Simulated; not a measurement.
# GeNH4 (doublet): PBE, r2SCAN, PBE0, B3LYP, wB97X-V over vertical spin and charge gaps and displaced geometries, cc-pVDZ

Aim: run GeNH4 (doublet) with these functionals over vertical spin and charge gaps and displaced geometries, and hold them against the top wave-function level at the same points.

Computed with an electronic-structure code, Gaussian basis. Level: cc-pVDZ, all electrons in the functionals.

Plan: PBE, r2SCAN, PBE0, B3LYP, wB97X-V, at charge 0, doublet; charge 0, quartet; charge 1, singlet; charge 1, triplet; displaced geometry v1; displaced geometry v2 (not every functional at every point).

21 further runs of the same task are left out: 1 for a known fault of the program, 6 that didn't finish, 14 set aside as unsound or not needed. Runs told in other sessions of the task aren't counted.

## Step 1: What is computed

The geometry is a PBE0/def2-TZVP stationary point (not a proven minimum). No spin-orbit coupling is included. The filled d shell of Ge may be among the frozen orbitals whatever the setting's name suggests.

6 atoms, charge 0, spin multiplicity 2.

Atoms are counted from 1 here; the program's logs count them from 0.

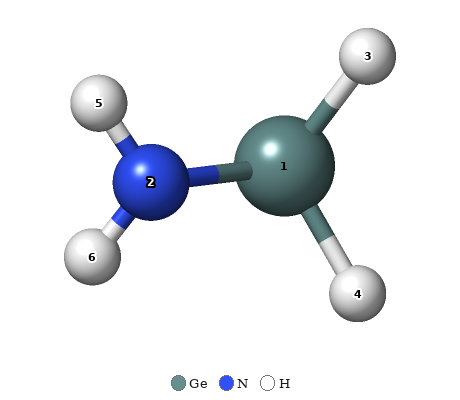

The structure; germanium teal, nitrogen blue, hydrogen white; atoms are numbered from 1 in the order of the file.

No dispersion term is added; wB97X-V holds VV10 nonlocal correlation. B3LYP takes the VWN-RPA correlation.

The geometry shown and the zero of energy belong to the point charge 0, doublet. The yardstick, UCCSDT(Q), and other wave-function levels (R restricted, U unrestricted, valence and pair active spaces) come from earlier runs.

## Step 2: PBE, charge 0, doublet

in.yaml reads:

```yaml
crystal:
  periodic: [false, false, false]
  atoms:
    - {symbol: Ge, position_ang: [0.041422, 0.000000, 0.323463]}
    - {symbol: N, position_ang: [-0.143010, 0.000000, -1.509253]}
    - {symbol: H, position_ang: [-0.692154, 1.274008, 0.817677]}
    - {symbol: H, position_ang: [-0.692154, -1.274008, 0.817677]}
    - {symbol: H, position_ang: [0.193213, 0.824355, -1.986759]}
    - {symbol: H, position_ang: [0.193213, -0.824355, -1.986759]}
basis:
  gaussian: {orbitals: cc-pVDZ}
magnetization: {spin_polarized: true, initial_magnetization: 1}
hamiltonian: {xc: {name: PBE}}
output: {orbitals: {seedname: orbitals}}
```

Launch:

```bash
$ dft run in.yaml --threads 1 --pin off --events-out ev --progress --plain --max-ram 2393MiB
```

What it wrote, cut to the lines that bear on the results:

```text
Functional definition: PBE
  name "PBE"
  cite "Perdew, Burke & Ernzerhof, Phys. Rev. Lett. 77, 3865 (1996) doi:10.1103/PhysRevLett.77.3865"
  parent pbe
[...]
805 factors; their error is unknown
[...]
mean field -58060.93838411 eV, -2133.7001304986 hartree, gradient 1.8e-5 eV, S^2 0.751346; 0 other end points of the search recorded, 0 dependent functions left out
reference -58060.93841625 eV, -2133.7001316797 hartree; 22, 21 occupied and 39, 40 virtual orbitals, 805 factors
Total energy: -58060.93841625 eV, -2133.7001316797 hartree
```

Wall time 3 s (1 thread of Arm Neoverse N1, shared host).

From the report: ⟨S²⟩ of the determinant 0.751 (pure doublet: 0.75).

## Step 3: PBE, charge 0, quartet

Edit in.yaml of step 2 so:

```diff
@@ -11,3 +11,3 @@
   gaussian: {orbitals: cc-pVDZ}
-magnetization: {spin_polarized: true, initial_magnetization: 1}
+magnetization: {spin_polarized: true, initial_magnetization: 3}
 hamiltonian: {xc: {name: PBE}}
```

The command is unchanged.

What it wrote, cut to the lines that bear on the results:

```text
Functional definition: PBE
  name "PBE"
  cite "Perdew, Burke & Ernzerhof, Phys. Rev. Lett. 77, 3865 (1996) doi:10.1103/PhysRevLett.77.3865"
  parent pbe
[...]
805 factors; their error is unknown
[...]
mean field -58054.54412622 eV, -2133.4651458552 hartree, gradient 1.9e-5 eV, S^2 3.753258; 7 other end points of the search recorded, 0 dependent functions left out
reference -58054.54416317 eV, -2133.4651472132 hartree; 23, 20 occupied and 38, 41 virtual orbitals, 805 factors
Total energy: -58054.54416317 eV, -2133.4651472132 hartree
```

It took 18 s on 1 thread of Arm Neoverse N1, shared host.

From the report: ⟨S²⟩ of the determinant 3.753 (pure quartet: 3.75).

From charge 0, doublet: +617.0 kJ/mol.

## Step 4: PBE, charge 1, singlet

Edit in.yaml of step 3 so:

```diff
@@ -11,3 +11,4 @@
   gaussian: {orbitals: cc-pVDZ}
-magnetization: {spin_polarized: true, initial_magnetization: 3}
+total_charge: 1
+magnetization: {spin_polarized: true, initial_magnetization: 0}
 hamiltonian: {xc: {name: PBE}}
```

Launched as before.

What it wrote, cut to the lines that bear on the results:

```text
Functional definition: PBE
  name "PBE"
  cite "Perdew, Burke & Ernzerhof, Phys. Rev. Lett. 77, 3865 (1996) doi:10.1103/PhysRevLett.77.3865"
  parent pbe
[...]
805 factors; their error is unknown
[...]
mean field -58053.45285868 eV, -2133.4250425129 hartree, gradient 1.3e-5 eV, S^2 0.000000; 1 other end points of the search recorded, 0 dependent functions left out
reference -58053.45288700 eV, -2133.4250435536 hartree; 21, 21 occupied and 40, 40 virtual orbitals, 805 factors
Total energy: -58053.45288700 eV, -2133.4250435536 hartree
```

It took 3.2 s on 1 thread of Arm Neoverse N1, shared host.

From the report: ⟨S²⟩ of the determinant 0.000 (pure singlet: 0.00).

From charge 0, doublet: +722.2 kJ/mol.

## Step 5: PBE, charge 1, triplet

Edit in.yaml of step 4 so:

```diff
@@ -12,3 +12,3 @@
 total_charge: 1
-magnetization: {spin_polarized: true, initial_magnetization: 0}
+magnetization: {spin_polarized: true, initial_magnetization: 2}
 hamiltonian: {xc: {name: PBE}}
```

The command is unchanged.

What it wrote, cut to the lines that bear on the results:

```text
Functional definition: PBE
  name "PBE"
  cite "Perdew, Burke & Ernzerhof, Phys. Rev. Lett. 77, 3865 (1996) doi:10.1103/PhysRevLett.77.3865"
  parent pbe
[...]
805 factors; their error is unknown
[...]
mean field -58050.66359245 eV, -2133.3225388697 hartree, gradient 1.5e-5 eV, S^2 2.003142; 7 other end points of the search recorded, 0 dependent functions left out
reference -58050.66362273 eV, -2133.3225399824 hartree; 22, 20 occupied and 39, 41 virtual orbitals, 805 factors
Total energy: -58050.66362273 eV, -2133.3225399824 hartree
```

Wall time 19 s (1 thread of Arm Neoverse N1, shared host).

From the report: ⟨S²⟩ of the determinant 2.003 (pure triplet: 2.00).

From charge 0, doublet: +991.4 kJ/mol.

## Step 6: PBE, displaced geometry v1

in.yaml reads:

```yaml
crystal:
  periodic: [false, false, false]
  atoms:
    - {symbol: Ge, position_ang: [0.043117, 0.002454, 0.327314]}
    - {symbol: N, position_ang: [-0.142149, -0.013689, -1.516555]}
    - {symbol: H, position_ang: [-0.643329, 1.319629, 0.767762]}
    - {symbol: H, position_ang: [-0.746105, -1.291202, 0.797564]}
    - {symbol: H, position_ang: [0.096876, 0.823341, -2.058361]}
    - {symbol: H, position_ang: [0.160588, -0.838387, -2.021177]}
basis:
  gaussian: {orbitals: cc-pVDZ}
magnetization: {spin_polarized: true, initial_magnetization: 1}
hamiltonian: {xc: {name: PBE}}
output: {orbitals: {seedname: orbitals}}
```

The command is unchanged.

What it wrote, cut to the lines that bear on the results:

```text
Functional definition: PBE
  name "PBE"
  cite "Perdew, Burke & Ernzerhof, Phys. Rev. Lett. 77, 3865 (1996) doi:10.1103/PhysRevLett.77.3865"
  parent pbe
[...]
805 factors; their error is unknown
[...]
mean field -58060.93803585 eV, -2133.7001177002 hartree, gradient 2.9e-5 eV, S^2 0.751424; 0 other end points of the search recorded, 0 dependent functions left out
reference -58060.93806818 eV, -2133.7001188883 hartree; 22, 21 occupied and 39, 40 virtual orbitals, 805 factors
Total energy: -58060.93806818 eV, -2133.7001188883 hartree
```

Run time: 3 s. Hardware: 1 thread of Arm Neoverse N1, shared host.

From the report: ⟨S²⟩ of the determinant 0.751 (pure doublet: 0.75).

From charge 0, doublet: 0.0 kJ/mol.

## Step 7: PBE, displaced geometry v2

in.yaml reads:

```yaml
crystal:
  periodic: [false, false, false]
  atoms:
    - {symbol: Ge, position_ang: [0.068849, 0.001819, 0.322990]}
    - {symbol: N, position_ang: [-0.280457, 0.010193, -1.498133]}
    - {symbol: H, position_ang: [-0.752981, 1.251777, 0.820617]}
    - {symbol: H, position_ang: [-0.669872, -1.351510, 0.838831]}
    - {symbol: H, position_ang: [0.112435, 0.727721, -2.068488]}
    - {symbol: H, position_ang: [0.245966, -0.900726, -2.049522]}
basis:
  gaussian: {orbitals: cc-pVDZ}
magnetization: {spin_polarized: true, initial_magnetization: 1}
hamiltonian: {xc: {name: PBE}}
output: {orbitals: {seedname: orbitals}}
```

Same command.

What it wrote, cut to the lines that bear on the results:

```text
Functional definition: PBE
  name "PBE"
  cite "Perdew, Burke & Ernzerhof, Phys. Rev. Lett. 77, 3865 (1996) doi:10.1103/PhysRevLett.77.3865"
  parent pbe
[...]
805 factors; their error is unknown
[...]
mean field -58060.50961650 eV, -2133.6843735795 hartree, gradient 2.2e-5 eV, S^2 0.751487; 0 other end points of the search recorded, 0 dependent functions left out
reference -58060.50964872 eV, -2133.6843747636 hartree; 22, 21 occupied and 39, 40 virtual orbitals, 805 factors
Total energy: -58060.50964872 eV, -2133.6843747636 hartree
```

Wall time 2.7 s (1 thread of Arm Neoverse N1, shared host).

From the report: ⟨S²⟩ of the determinant 0.751 (pure doublet: 0.75).

From charge 0, doublet: +41.4 kJ/mol.

## Step 8: r2SCAN, charge 0, doublet

in.yaml reads:

```yaml
crystal:
  periodic: [false, false, false]
  atoms:
    - {symbol: Ge, position_ang: [0.041422, 0.000000, 0.323463]}
    - {symbol: N, position_ang: [-0.143010, 0.000000, -1.509253]}
    - {symbol: H, position_ang: [-0.692154, 1.274008, 0.817677]}
    - {symbol: H, position_ang: [-0.692154, -1.274008, 0.817677]}
    - {symbol: H, position_ang: [0.193213, 0.824355, -1.986759]}
    - {symbol: H, position_ang: [0.193213, -0.824355, -1.986759]}
basis:
  gaussian: {orbitals: cc-pVDZ}
magnetization: {spin_polarized: true, initial_magnetization: 1}
hamiltonian: {xc: {name: r2SCAN}}
```

The command is unchanged.

What it wrote, cut to the lines that bear on the results:

```text
Functional definition: r2SCAN
  name "r2SCAN"
  cite "Furness, Kaplan, Ning, Perdew & Sun, J. Phys. Chem. Lett. 11, 8208 (2020) doi:10.1021/acs.jpclett.0c02405"
  cite "Furness, Kaplan, Ning, Perdew & Sun, J. Phys. Chem. Lett. 11, 9248 (2020) doi:10.1021/acs.jpclett.0c03077"
  parent r2scan
[...]
805 factors; their error is unknown
[...]
mean field -58070.39276429 eV, -2134.0475725618 hartree, gradient 6.9e-5 eV, S^2 0.753172; 0 other end points of the search recorded, 0 dependent functions left out
reference -58070.39277428 eV, -2134.0475729290 hartree; 22, 21 occupied and 39, 40 virtual orbitals, 805 factors
Total energy: -58070.39277428 eV, -2134.0475729290 hartree
```

It took 8 s on 1 thread of Arm Neoverse N1, shared host.

From the report: ⟨S²⟩ of the determinant 0.753 (pure doublet: 0.75).

## Step 9: r2SCAN, charge 0, quartet

Edit in.yaml of step 8 so:

```diff
@@ -11,3 +11,4 @@
   gaussian: {orbitals: cc-pVDZ}
-magnetization: {spin_polarized: true, initial_magnetization: 1}
+magnetization: {spin_polarized: true, initial_magnetization: 3}
 hamiltonian: {xc: {name: r2SCAN}}
+output: {forces: true}
```

The command is unchanged.

What it wrote:

```text
Functional definition: r2SCAN
  name "r2SCAN"
  cite "Furness, Kaplan, Ning, Perdew & Sun, J. Phys. Chem. Lett. 11, 8208 (2020) doi:10.1021/acs.jpclett.0c02405"
  cite "Furness, Kaplan, Ning, Perdew & Sun, J. Phys. Chem. Lett. 11, 9248 (2020) doi:10.1021/acs.jpclett.0c03077"
  parent r2scan
  parameter k0 = 0.174
  parameter k1 = 0.065
  parameter a1 = 4.9479
  exchange = r2scan_x(k0 = k0, k1 = k1, a1 = a1)
  correlation = r2scan_c
805 factors; their error is unknown
mean field evaluation 1: about -58053.8643 eV, gradient 4.3e1 eV
mean field evaluation 2: about -57980.5306 eV, gradient 9.8e1 eV
mean field evaluation 4: about -58058.0629 eV, gradient 2.7e1 eV
mean field evaluation 8: about -58064.0712 eV, gradient 1.4e0 eV
mean field evaluation 16: about -58064.0784 eV, gradient 8.2e-4 eV
mean field evaluation 32: about -58062.4335 eV, gradient 1.2e0 eV
mean field -58064.07839298 eV, -2133.8155236960 hartree, gradient 6.7e-5 eV, S^2 3.757157; 3 other end points of the search recorded, 0 dependent functions left out
the calculation of the forces begins
reference -58064.07840422 eV, -2133.8155241092 hartree; 23, 20 occupied and 38, 41 virtual orbitals, 805 factors
Total energy: -58064.07840422 eV, -2133.8155241092 hartree
Atom 0 at     0.041422     0.000000     0.323463 Å, force    -0.274686    -0.000000     5.959752 eV/Å
Atom 1 at    -0.143010     0.000000    -1.509253 Å, force    -0.456758    -0.000000    -2.303668 eV/Å
Atom 2 at    -0.692154     1.274008     0.817677 Å, force     0.207342    -0.046042    -0.248677 eV/Å
Atom 3 at    -0.692154    -1.274008     0.817677 Å, force     0.207342     0.046042    -0.248677 eV/Å
Atom 4 at     0.193213     0.824355    -1.986759 Å, force     0.158380     2.282298    -1.579366 eV/Å
Atom 5 at     0.193213    -0.824355    -1.986759 Å, force     0.158380    -2.282298    -1.579366 eV/Å
Dipole moment:    -0.041425    -0.000000    -0.389458 e Å
```

It took 23 s on 1 thread of Arm Neoverse N1, shared host.

From the report: ⟨S²⟩ of the determinant 3.757 (pure quartet: 3.75).

From charge 0, doublet: +609.2 kJ/mol.

## Step 10: r2SCAN, charge 1, singlet

Edit in.yaml of step 9 so:

```diff
@@ -11,4 +11,4 @@
   gaussian: {orbitals: cc-pVDZ}
-magnetization: {spin_polarized: true, initial_magnetization: 3}
+total_charge: 1
+magnetization: {spin_polarized: true, initial_magnetization: 0}
 hamiltonian: {xc: {name: r2SCAN}}
-output: {forces: true}
```

Same command.

What it wrote, cut to the lines that bear on the results:

```text
Functional definition: r2SCAN
  name "r2SCAN"
  cite "Furness, Kaplan, Ning, Perdew & Sun, J. Phys. Chem. Lett. 11, 8208 (2020) doi:10.1021/acs.jpclett.0c02405"
  cite "Furness, Kaplan, Ning, Perdew & Sun, J. Phys. Chem. Lett. 11, 9248 (2020) doi:10.1021/acs.jpclett.0c03077"
  parent r2scan
[...]
805 factors; their error is unknown
[...]
mean field -58062.65760721 eV, -2133.7633107820 hartree, gradient 6.6e-6 eV, S^2 0.000000; 1 other end points of the search recorded, 0 dependent functions left out
reference -58062.65761700 eV, -2133.7633111418 hartree; 21, 21 occupied and 40, 40 virtual orbitals, 805 factors
Total energy: -58062.65761700 eV, -2133.7633111418 hartree
```

Run time: 12 s. Hardware: 1 thread of Arm Neoverse N1, shared host.

From the report: ⟨S²⟩ of the determinant 0.000 (pure singlet: 0.00).

From charge 0, doublet: +746.3 kJ/mol.

## Step 11: r2SCAN, charge 1, triplet

Edit in.yaml of step 10 so:

```diff
@@ -12,3 +12,3 @@
 total_charge: 1
-magnetization: {spin_polarized: true, initial_magnetization: 0}
+magnetization: {spin_polarized: true, initial_magnetization: 2}
 hamiltonian: {xc: {name: r2SCAN}}
```

Same command.

What it wrote, cut to the lines that bear on the results:

```text
Functional definition: r2SCAN
  name "r2SCAN"
  cite "Furness, Kaplan, Ning, Perdew & Sun, J. Phys. Chem. Lett. 11, 8208 (2020) doi:10.1021/acs.jpclett.0c02405"
  cite "Furness, Kaplan, Ning, Perdew & Sun, J. Phys. Chem. Lett. 11, 9248 (2020) doi:10.1021/acs.jpclett.0c03077"
  parent r2scan
[...]
805 factors; their error is unknown
[...]
mean field -58060.26315623 eV, -2133.6753163316 hartree, gradient 3.9e-5 eV, S^2 2.006487; 5 other end points of the search recorded, 0 dependent functions left out
reference -58060.26316634 eV, -2133.6753167033 hartree; 22, 20 occupied and 39, 41 virtual orbitals, 805 factors
Total energy: -58060.26316634 eV, -2133.6753167033 hartree
```

It took 22 s on 1 thread of Arm Neoverse N1, shared host.

From the report: ⟨S²⟩ of the determinant 2.006 (pure triplet: 2.00).

From charge 0, doublet: +977.4 kJ/mol.

## Step 12: r2SCAN, displaced geometry v1

in.yaml reads:

```yaml
crystal:
  periodic: [false, false, false]
  atoms:
    - {symbol: Ge, position_ang: [0.043117, 0.002454, 0.327314]}
    - {symbol: N, position_ang: [-0.142149, -0.013689, -1.516555]}
    - {symbol: H, position_ang: [-0.643329, 1.319629, 0.767762]}
    - {symbol: H, position_ang: [-0.746105, -1.291202, 0.797564]}
    - {symbol: H, position_ang: [0.096876, 0.823341, -2.058361]}
    - {symbol: H, position_ang: [0.160588, -0.838387, -2.021177]}
basis:
  gaussian: {orbitals: cc-pVDZ}
magnetization: {spin_polarized: true, initial_magnetization: 1}
hamiltonian: {xc: {name: r2SCAN}}
output: {forces: true}
```

Same command.

What it wrote:

```text
Functional definition: r2SCAN
  name "r2SCAN"
  cite "Furness, Kaplan, Ning, Perdew & Sun, J. Phys. Chem. Lett. 11, 8208 (2020) doi:10.1021/acs.jpclett.0c02405"
  cite "Furness, Kaplan, Ning, Perdew & Sun, J. Phys. Chem. Lett. 11, 9248 (2020) doi:10.1021/acs.jpclett.0c03077"
  parent r2scan
  parameter k0 = 0.174
  parameter k1 = 0.065
  parameter a1 = 4.9479
  exchange = r2scan_x(k0 = k0, k1 = k1, a1 = a1)
  correlation = r2scan_c
805 factors; their error is unknown
mean field evaluation 1: about -58064.1384 eV, gradient 3.9e1 eV
mean field evaluation 2: about -58026.7898 eV, gradient 8.2e1 eV
mean field evaluation 4: about -58070.3098 eV, gradient 2.9e0 eV
mean field evaluation 8: about -58070.3696 eV, gradient 9.6e-2 eV
mean field evaluation 16: about -58070.3697 eV, gradient 5.4e-5 eV
mean field -58070.36965955 eV, -2134.0467234782 hartree, gradient 5.4e-5 eV, S^2 0.753417; 0 other end points of the search recorded, 0 dependent functions left out
the calculation of the forces begins
reference -58070.36966957 eV, -2134.0467238465 hartree; 22, 21 occupied and 39, 40 virtual orbitals, 805 factors
Total energy: -58070.36966957 eV, -2134.0467238465 hartree
Atom 0 at     0.043117     0.002454     0.327314 Å, force     0.076882    -0.420740    -0.071813 eV/Å
Atom 1 at    -0.142149    -0.013689    -1.516555 Å, force    -0.273489     0.408780    -0.083638 eV/Å
Atom 2 at    -0.643329     1.319629     0.767762 Å, force    -0.143177     0.002303     0.046258 eV/Å
Atom 3 at    -0.746105    -1.291202     0.797564 Å, force     0.148902     0.434264    -0.090056 eV/Å
Atom 4 at     0.096876     0.823341    -2.058361 Å, force     0.049178    -0.225102     0.268276 eV/Å
Atom 5 at     0.160588    -0.838387    -2.021177 Å, force     0.141704    -0.199505    -0.069028 eV/Å
Dipole moment:     0.147161     0.016887    -0.269579 e Å
```

It took 8.5 s on 1 thread of Arm Neoverse N1, shared host.

From the report: ⟨S²⟩ of the determinant 0.753 (pure doublet: 0.75).

From charge 0, doublet: +2.2 kJ/mol.

## Step 13: r2SCAN, displaced geometry v2

in.yaml reads:

```yaml
crystal:
  periodic: [false, false, false]
  atoms:
    - {symbol: Ge, position_ang: [0.068849, 0.001819, 0.322990]}
    - {symbol: N, position_ang: [-0.280457, 0.010193, -1.498133]}
    - {symbol: H, position_ang: [-0.752981, 1.251777, 0.820617]}
    - {symbol: H, position_ang: [-0.669872, -1.351510, 0.838831]}
    - {symbol: H, position_ang: [0.112435, 0.727721, -2.068488]}
    - {symbol: H, position_ang: [0.245966, -0.900726, -2.049522]}
basis:
  gaussian: {orbitals: cc-pVDZ}
magnetization: {spin_polarized: true, initial_magnetization: 1}
hamiltonian: {xc: {name: r2SCAN}}
```

Launched as before.

What it wrote, cut to the lines that bear on the results:

```text
Functional definition: r2SCAN
  name "r2SCAN"
  cite "Furness, Kaplan, Ning, Perdew & Sun, J. Phys. Chem. Lett. 11, 8208 (2020) doi:10.1021/acs.jpclett.0c02405"
  cite "Furness, Kaplan, Ning, Perdew & Sun, J. Phys. Chem. Lett. 11, 9248 (2020) doi:10.1021/acs.jpclett.0c03077"
  parent r2scan
[...]
805 factors; their error is unknown
[...]
mean field -58069.87991485 eV, -2134.0287256924 hartree, gradient 2.8e-5 eV, S^2 0.753594; 0 other end points of the search recorded, 0 dependent functions left out
reference -58069.87992503 eV, -2134.0287260664 hartree; 22, 21 occupied and 39, 40 virtual orbitals, 805 factors
Total energy: -58069.87992503 eV, -2134.0287260664 hartree
```

Run time: 8.5 s. Hardware: 1 thread of Arm Neoverse N1, shared host.

From the report: ⟨S²⟩ of the determinant 0.754 (pure doublet: 0.75).

From charge 0, doublet: +49.5 kJ/mol.

(Continued in part 2 of 3.)
